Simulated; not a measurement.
# Charge state +2 of B_i (void) in AlN (P6_3mc), part 2 of 2

Aim: the structure, spin and electronic states of B_i (void) in AlN (P6_3mc) with charge +2. The model is a cell of 72 host atoms with 1 B put in.

Plane-wave PAW DFT, r2SCAN; relaxation and single points of a defect supercell at fixed charge in a uniform background.

So far: The starting structure; Geometry, r2SCAN.

**2. Geometry, r2SCAN (continued)**

Level of this step: plane-wave PAW DFT, r2SCAN; relaxation of all atoms of a defect supercell at fixed charge in a uniform background; PAW set soft_1.

The steps of the relaxation:

| step | energy less that of the first step (eV) | largest force component (eV/Å) |
| --- | --- | --- |
| 1 | 0.0000 | 4.4757 |
| 2 | -3.3258 | 4.0450 |
| 3 | -5.6453 | 3.3740 |
| 4 | -6.5325 | 1.3297 |
| 5 | -6.6690 | 0.3407 |
| 6 | -6.6815 | 0.1123 |
| 7 | -6.6842 | 0.0510 |
| 8 | -6.6848 | 0.0100 |

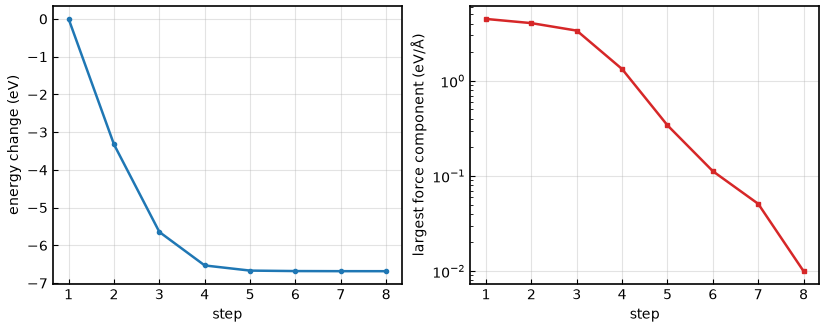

Energy and largest force along the relaxation.

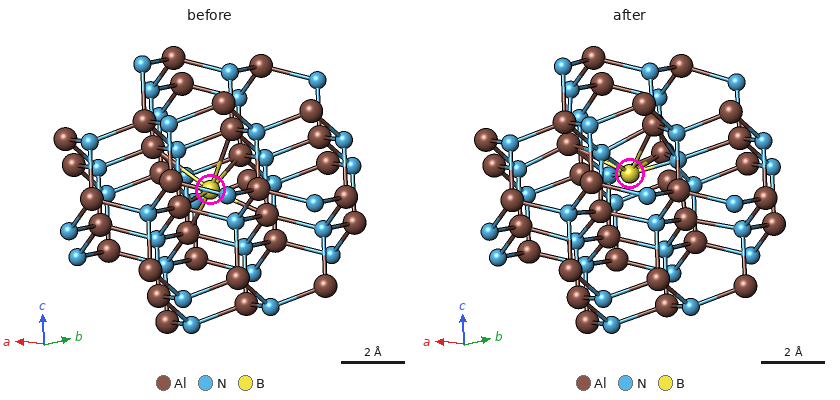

Before and after: the atoms that start within 5 Å of the centre. B73, which moves most, is ringed if it is among them.

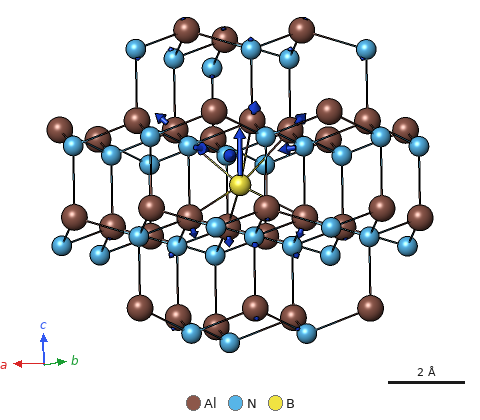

Displacements in the relaxation from the typed sites near the centre, exaggerated, the mean shift taken out; the longest in the cell stands for 0.56 Å.

The atoms that moved most (Å, from the sites as typed, ahead of the random displacement, the mean shift of all atoms taken out):

| atom | dx | dy | dz | length |
| --- | --- | --- | --- | --- |
| B73 | -0.004 | 0.002 | 0.556 | 0.556 |
| N67 | -0.198 | -0.113 | -0.024 | 0.230 |
| N35 | -0.001 | 0.228 | -0.025 | 0.230 |
| N43 | 0.192 | -0.111 | -0.025 | 0.223 |
| Al34 | -0.131 | -0.078 | 0.128 | 0.199 |
| Al66 | 0.002 | 0.152 | 0.128 | 0.199 |
| Al58 | 0.128 | -0.074 | 0.126 | 0.194 |
| Al41 | 0.037 | -0.022 | -0.125 | 0.133 |

The largest force component ends at 0.0100 eV/Å, within the tolerance of 0.02 eV/Å. The energy fell by 6.68 eV, counted from the randomly displaced start.

Neighbours of B73 at the end:

| atom | distance (Å) |
| --- | --- |
| N43 | 1.609 |
| N35 | 1.610 |
| N67 | 1.611 |
| Al34 | 2.238 |
| Al66 | 2.239 |
| Al58 | 2.240 |
| Al41 | 2.389 |
| Al33 | 2.394 |
| Al65 | 2.394 |

Among the atoms that came to bonding distance: N35–B73 1.61 Å (from 2.03); N43–B73 1.61 Å (from 2.03); N67–B73 1.61 Å (from 2.03).

**3. Levels and charges at this geometry**

The relaxed structure is kept and the sampling changed to a 2×2×2 shifted mesh. This run also reports how far each state near the gap is spread, and the spin density at the nuclei.

The sampling is now a 2×2×2 shifted mesh.

The input, qp2_M1.point/input.yaml:

```yaml
crystal:
  checkpoint: "../qp2_M1.relax.run"
  host: checkpoint
total_charge: 2
basis:
  ecutwfc: 500
  xc_grid: 2
hamiltonian:
  xc: r2scan
  pseudopotentials: { kind: paw, paw: { folder: soft_1 } }
kpoints:
  mp_grid: { grid: [2, 2, 2], shift: [0.5, 0.5, 0.5] }
magnetization:
  spin_polarized: true
  initial_magnetization: 1
  spin_locking: { lock_magnetization: hard }
scf:
  occupations: { method: fermi_dirac, width: 0.01 }
  max_iter: 60
output:
  forces: true
  eigenvalues: true
  charged_corrections:
    epsilon: [4.49, 4.49, 4.72]
    static_epsilon: [8.15, 8.15, 9.65]
    defect_position: [0.666667, 0.666667, 0.345]
  eigenstates: { localisation: true }
  populations: true
  efg: {}
  band_densities: [{ bands: [v1, v1] }, { bands: [c1, c1] }]
  write_density: true
  write_potential: true
  volumetric_format: npy
  elf: true
checkpoint:
  read: "../qp2_M1.relax.run"
  write: "../qp2_M1.point.run"
  compress: false
  write_wavefunctions: false
  write_every: 100000
```

The run is started by

```sh
$ dft run input.yaml --threads 4 --pin off --max-ram 7536MiB --backend cpu --events-out ev --progress --plain --runs-dir out
```

Numbers of over 12 decimals in the logs are rounded to 6 here.

The log of the run:

```text
[...]
crystal.checkpoint: the structure is that of <dir>, a `relax` run, at its step 8: its result, under r2scan at a charge of 2 e; 73 atoms read, 0 with a starting moment; crystal.structure_sha256 for this input is
[...]
Crystal: 73 atoms, lattice volume = 748.907 Å³
Basis set: ecut = 500 eV, 18913 PW (Γ), exchange–correlation on 144×144×150 points (8 copies of the dense FFT grid, shifted against one another)
Bands: 218, of which v1, the nominal top of the filled ones, is band 145 counted from 1 (144 counted from 0)
Symmetry: 1 space group operations
[...]
k-points: 4 of 8 (time reversal used)
[...]
Stability of the state it starts from, as read at its close in the collinear treatment: not read, because the mixer in use, unlike msr1, does not test its closes by its own steps (another_mixer); its run was given moments
Starting moments: Σ|m| = 1 μB on 73 of 73 sites; this step starts from the density that it was given
[...]
SCF iter   9: F=-33595.829539 eV  HF=-33595.829539 eV  |F-HF|=1.63e-9  |Δ(HF+E_count)|=  5.17e-10  Δρ=6.37e-7 (↑6.37e-7 ↓6.35e-7)  dr2=8.63e-9  dr2_τ=8.39e-11  dr2_m=2.83e-10  M=1.000 μB ∫|m|=1.116 μB  ethr=1.25e-11  ⟨swp⟩=6.2  Hψ=7112  notcnv=0
SCF 1 converged in 9 iterations: F = -33595.829539 eV  dr2 = 8.63e-9
[...]
this state was not tested for a lower state beside it, because the mixer in use, unlike msr1, does not test its closes by its own steps (another_mixer; see scf.mixing.algorithm and scf.lower_state_search)
SCF converged after 9 iterations
Magnetization: 1.0000 μB (145.0000 up, 144.0000 down)
Absolute magnetization: 1.1194 μB (∫|ρ↑−ρ↓|, with the PAW one-centre terms)
[...]
Per-site moments (μB) at R_I (Å): [(-1.0630118237137822e-5, 0.771332), (-2.4628351964515682e-6, 0.775232), (-0.000295568, 0.777658), [... 70 left out ...]
Free energy (F): -33595.829539 eV
[...]
Internal energy: -33595.829539 eV  (E = F + TS)
E sigma→0 (E₀):  -33595.829539 eV
Fermi energy:    10.013322 (↑ 10.563984, ↓ 8.937556) eV
[...]
--- Forces (eV/Å), atoms counted from 1 ---
  atom   1  Al     0.02592957    -0.01479573    -0.01325799
  atom   2  Al    -0.01554826     0.00655029    -0.01654517
  [... 30 atoms left out ...]
  atom  33  Al     0.02890099    -0.01156482    -0.02137824
  [... 1 atom left out ...]
  atom  35  N     -0.03070264     0.04343962    -0.03171403
  atom  36  N     -0.02718472     0.02918121     0.02389053
  [... 4 atoms left out ...]
  atom  41  Al     0.02614588    -0.01190133    -0.02258701
  [... 1 atom left out ...]
  atom  43  N      0.09932076    -0.05247767     0.00981087
  [... 16 atoms left out ...]
  atom  60  N     -0.03930416     0.01768004    -0.00193324
  [... 4 atoms left out ...]
  atom  65  Al     0.02650379    -0.01421527    -0.01677166
  [... 1 atom left out ...]
  atom  67  N     -0.05450892     0.00170862    -0.03998355
  atom  68  N     -0.03794408     0.00904556     0.02397087
  [... 4 atoms left out ...]
  atom  73  B      0.02505903    -0.01051793     0.04535107
  max |Σ_I F_I| component: 4.94e-2 eV/Å
--- PAW observables at the nuclei: V_zz in 10²¹ V/m², potentials from the cell's mean, atoms counted from 1 ---
  [... 64 lines on atoms farther from the defect left out ...]
  atom  33  Al V_zz =    +3.606127   η = 0.1501   by run symmetry: allowed
            electrostatic potential = -1230.802844 V   contact ρ = 10107.919417 e/Å³   contact ρ_s (e/Å³): all electrons -0.043978, valence -0.038620
  [... 2 lines on atoms farther from the defect left out ...]
  atom  35  N  V_zz =    +4.351110   η = 0.0148   by run symmetry: allowed
[...]
atom  36  N  V_zz =    -0.434461   η = 0.1802   by run symmetry: allowed
[...]
atom  41  Al V_zz =    +3.620203   η = 0.1137   by run symmetry: allowed
[...]
atom  43  N  V_zz =    +4.317323   η = 0.0047   by run symmetry: allowed
[...]
atom  60  N  V_zz =    -0.429570   η = 0.1336   by run symmetry: allowed
[...]
atom  65  Al V_zz =    +3.610347   η = 0.1528   by run symmetry: allowed
[...]
atom  67  N  V_zz =    +4.354766   η = 0.0150   by run symmetry: allowed
[...]
atom  68  N  V_zz =    -0.433504   η = 0.1826   by run symmetry: allowed
[...]
atom  73  B  V_zz =    -1.229988   η = 0.0055   by run symmetry: allowed
[...]
F Makov-Payne    = n/a  (the rows are of the electrons' constant alone; dft place-levels tells what screens the charge)
[...]
--- Band table (eV; the first three rows and the last of 8) ---
[...]
[... further k-points left out ...]
--- Löwdin populations: 73 sites ---
  site symbol       q [e]    m [muB]
     0     Al      1.8480     0.0001
     1     Al      1.8466     0.0002
  [... 30 atoms left out ...]
    32     Al      1.8311     0.0142
  [... 1 atom left out ...]
    34      N      5.8526     0.0421
    35      N      6.0634     0.0376
  [... 4 atoms left out ...]
    40     Al      1.8311     0.0145
  [... 1 atom left out ...]
    42      N      5.8510     0.0427
  [... 16 atoms left out ...]
    59      N      6.0636     0.0369
  [... 4 atoms left out ...]
    64     Al      1.8312     0.0143
  [... 1 atom left out ...]
    66      N      5.8526     0.0422
    67      N      6.0634     0.0376
  [... 4 atoms left out ...]
    72      B      2.9851     0.5793
  spilling = 0.008367 (of n_electrons = 289.000000)
--- Band densities, each state counted as filled ---
  window                                       electrons  max residual (eV)  cut levels
  bands: [v1, v1]                    1.000000 + 1.000000             3.2e-4           0
  bands: [c1, c1]                    1.000000 + 1.000000             2.8e-4           0
```

Elapsed: 3.3 min, on 4 threads of Arm Neoverse V1, shared host; peak memory 4.6 GiB; 13 min of CPU time.

The column dr2 measures how far the density is from self-consistency, as an energy; F and HF (Harris–Foulkes) agree once it is small.

Under r2SCAN at a 2×2×2 shifted mesh the largest force component on this structure is 0.10 eV/Å.

States next to the filling edge at the first k-point, on the run's own zero (eigenstates.tsv). The participation number counts the atoms that a state is spread over, of 73; bands count from 0.

| spin | band | energy (eV) | occupation | participation | largest share on | share |
| --- | --- | --- | --- | --- | --- | --- |
| down | 138 | 6.522 | 1.00 | 32.1 | N39 | 0.07 |
| down | 139 | 6.545 | 1.00 | 32.1 | N63 | 0.07 |
| down | 140 | 6.656 | 1.00 | 35.3 | N71 | 0.06 |
| down | 141 | 6.703 | 1.00 | 34.4 | N44 | 0.06 |
| down | 142 | 6.739 | 1.00 | 30.9 | N7 | 0.07 |
| down | 143 | 6.818 | 1.00 | 38.6 | N55 | 0.05 |
| down | 144 | 11.068 | 0.00 | 6.7 | B73 | 0.36 |
| down | 145 | 12.366 | 0.00 | 26.4 | Al42 | 0.09 |
| down | 146 | 12.711 | 0.00 | 32.8 | Al42 | 0.08 |
| down | 147 | 12.974 | 0.00 | 48.3 | N3 | 0.05 |
| down | 148 | 13.042 | 0.00 | 47.8 | Al18 | 0.04 |
| up | 139 | 6.536 | 1.00 | 31.8 | N63 | 0.07 |
| up | 140 | 6.637 | 1.00 | 35.5 | N71 | 0.06 |
| up | 141 | 6.695 | 1.00 | 34.1 | N44 | 0.05 |
| up | 142 | 6.732 | 1.00 | 30.7 | N7 | 0.08 |
| up | 143 | 6.809 | 1.00 | 37.7 | N4 | 0.05 |
| up | 144 | 9.023 | 1.00 | 6.2 | B73 | 0.37 |
| up | 145 | 12.287 | 0.00 | 25.3 | Al42 | 0.09 |
| up | 146 | 12.649 | 0.00 | 31.4 | Al42 | 0.08 |
| up | 147 | 12.936 | 0.00 | 44.5 | Al34 | 0.05 |
| up | 148 | 12.987 | 0.00 | 44.8 | Al18 | 0.05 |
| up | 149 | 13.233 | 0.00 | 62.9 | Al25 | 0.03 |

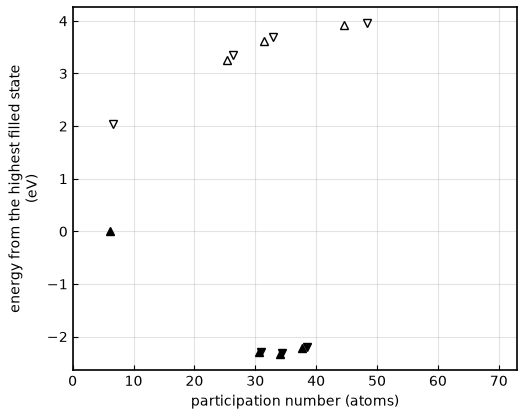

States next to the filling edge at the first k-point: energy against spread. Filled marks are occupied, open marks empty; triangles up and down are the spins.

Under r2SCAN at the first k-point of a 2×2×2 shifted mesh, the highest filled state is spin up, spread over 6 of 73 atoms, and the lowest empty one, 2.04 eV above it, is spin down, spread over 7 of 73 atoms.

Valence electrons by atom (Löwdin), nearest atoms first, with the excess over far atoms of the same element, which can also hold differences between inequivalent host sites (the log counts sites from 0):

| atom | distance from the centre (Å) | electrons | excess |
| --- | --- | --- | --- |
| B73 | 0.56 | 2.985 | - |
| N67 | 1.82 | 5.853 | -0.203 |
| N35 | 1.82 | 5.853 | -0.203 |
| N43 | 1.82 | 5.851 | -0.204 |
| Al65 | 2.05 | 1.831 | -0.016 |
| Al41 | 2.05 | 1.831 | -0.016 |
| Al33 | 2.06 | 1.831 | -0.016 |
| N68 | 2.43 | 6.063 | 0.008 |

The largest moments in the atoms' spheres: B73 0.20, N43 0.03, N67 0.03, N35 0.03, N68 0.03, N36 0.03 μB.

Isotropic hyperfine couplings from the contact spin densities (Fermi contact term with core polarisation, no dipolar part), the largest:

| atom | isotope | distance from the centre (Å) | contact spin density (e/Å³) | A (MHz) |
| --- | --- | --- | --- | --- |
| B73 | 11B | 0.56 | 1.68 | 357.2 |
| N43 | 14N | 1.82 | 0.254 | 12.1 |
| N35 | 14N | 1.82 | 0.252 | 12.1 |
| N67 | 14N | 1.82 | 0.252 | 12.1 |
| Al42 | 27Al | 3.91 | 0.0567 | 9.8 |
| Al26 | 27Al | 3.92 | 0.0567 | 9.8 |
| Al18 | 27Al | 3.92 | 0.0564 | 9.7 |
| Al41 | 27Al | 2.05 | -0.0489 | -8.4 |
| N68 | 14N | 2.43 | 0.168 | 8.1 |
| N36 | 14N | 2.43 | 0.168 | 8.1 |

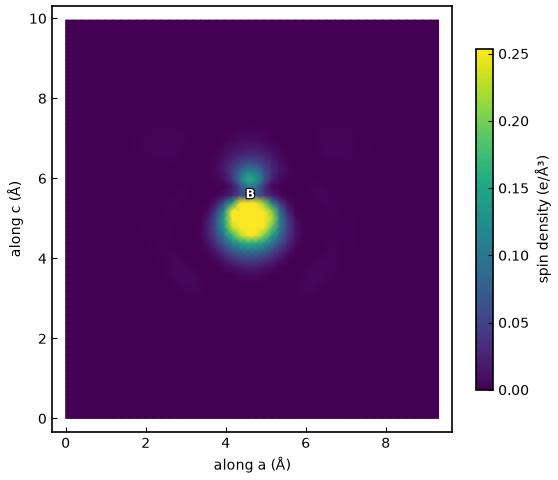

Spin density in the ac plane at fractional y = 0.667, through the centre, with atoms of B within 0.45 Å of it.

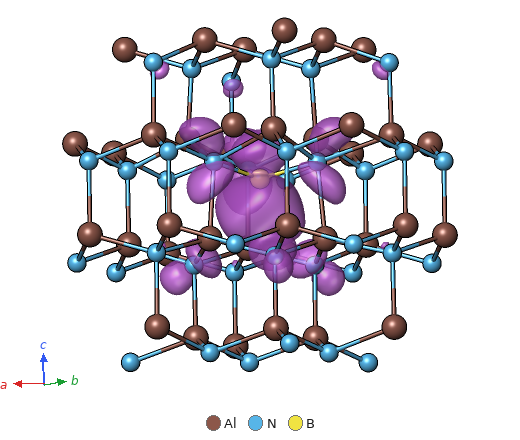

Surface of spin density = 0.012 e/Å³, which holds about 70 % of the integral of its size. Atoms within 5.5 Å of the centre are drawn.

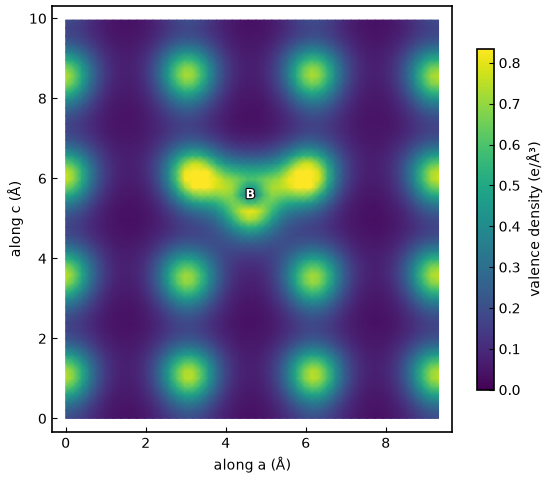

Valence density in the ac plane at fractional y = 0.667, through the centre, with atoms of B within 0.45 Å of it. It is the smooth field of the valence electrons, not physical close to the nuclei.

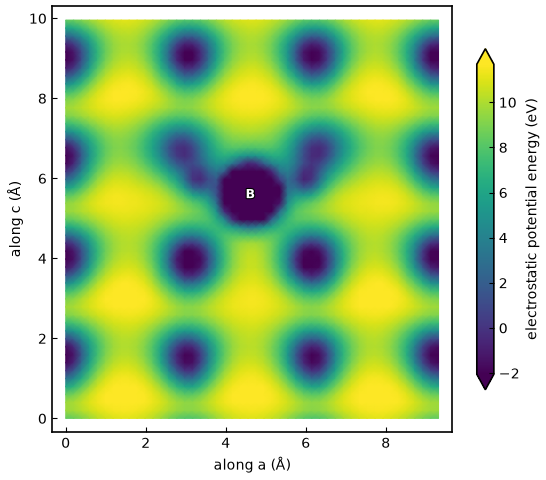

Electrostatic potential energy in the ac plane at fractional y = 0.667, through the centre, with atoms of B within 0.45 Å of it. With pseudopotentials it is smooth inside the atoms' cores, unlike the true potential.

From the caveats of place-levels on the r2SCAN run of this state at a 2×2×2 shifted mesh, each cut to its opening words:

- charge +2 (1 μB): it parts from the run at its places by a charge that spreads by about 1.8 Å along one vector (1.4 Å or more is wide), by its potential at epsilon [4.49, 4.49, [...]
- charge +2 (1 μB): its alignment with the host at atomic sites is doubtful: the mean over the far sites moves by -0.0678 eV from their farther parts to their nearer, more than [...]
- charge +2 (1 μB): the far atoms show a dipole or second moment of the defect's charge, for which the correction takes or leaves out 0.142 eV: further moments aren't read, and [...]
- charge +2 (1 μB): its displacements don't fall off away from the defect: farther atoms stand 0.021 Å off the host's places
- charge +2 (1 μB): flagged: stability check not made

**4. Results**

| Quantity | Value |
| --- | --- |
| charge | +2 |
| total moment | 1.00 μB, locked in the input |
| energy gained in the first finished relaxation of this state as set up | 6.68 eV, from the start as set up |
| largest displacement from the places given at the start | 0.56 Å |
| neighbours of B73 | N 1.61, N 1.61, N 1.61, Al 2.24, Al 2.24, Al 2.24 Å |
| correction by place-levels, image charge and alignment (r2SCAN) | 1.36 eV |
| highest filled state at the first k-point | spin up, spread over 6 of 73 atoms |
| lowest empty state at the first k-point | 2.04 eV above it, spin down, spread over 7 of 73 atoms |
| largest contact hyperfine coupling | 357 MHz (11B, B73) |

**Reading.** At charge +2 the cell relaxes by 6.68 eV from its start (a figure that depends in part on that start) in its first finished relaxation; after the last one (r2SCAN) atoms stand up to 0.56 Å from the places given at the start; at the first k-point the highest filled state is spread over 6 of 73 atoms and the lowest empty one lies 2.04 eV above it. place-levels (r2SCAN) holds charge +2 at 1 μB, and puts (+2/+1) at 2.23 eV above the valence top, with a gap of 4.88 eV. The energy fell by 6.685 eV from the randomly displaced start; against the sites as typed, B73 ends farthest off, by 0.56 Å, once the mean shift is taken out. Against a neutral run at the same places, place-levels reads the difference in charge as wide (1.81 Å where it is widest against the cell, wide from 1.40 Å); the carrier so read can be that of either run. Keep in mind: r2SCAN makes the gap too small and tends to spread out bound carriers.

[Logs are printed without paths, hosts, clocks, repeated set-up lines and the standing remarks that a program may print on its own settings, such as how far it seeks lower states.]

[Hosts, paths, dates, database ids (printed as entryN), source tags and the programs' standing remarks are cut or masked in the printed files.]

[A defect's name tells the site on which it was built; relaxed atoms can leave that site.]

[For some hosts the program warned that the k-mesh of the response run may be too coarse for force constants and the static dielectric constant; such warnings are not shown here.]
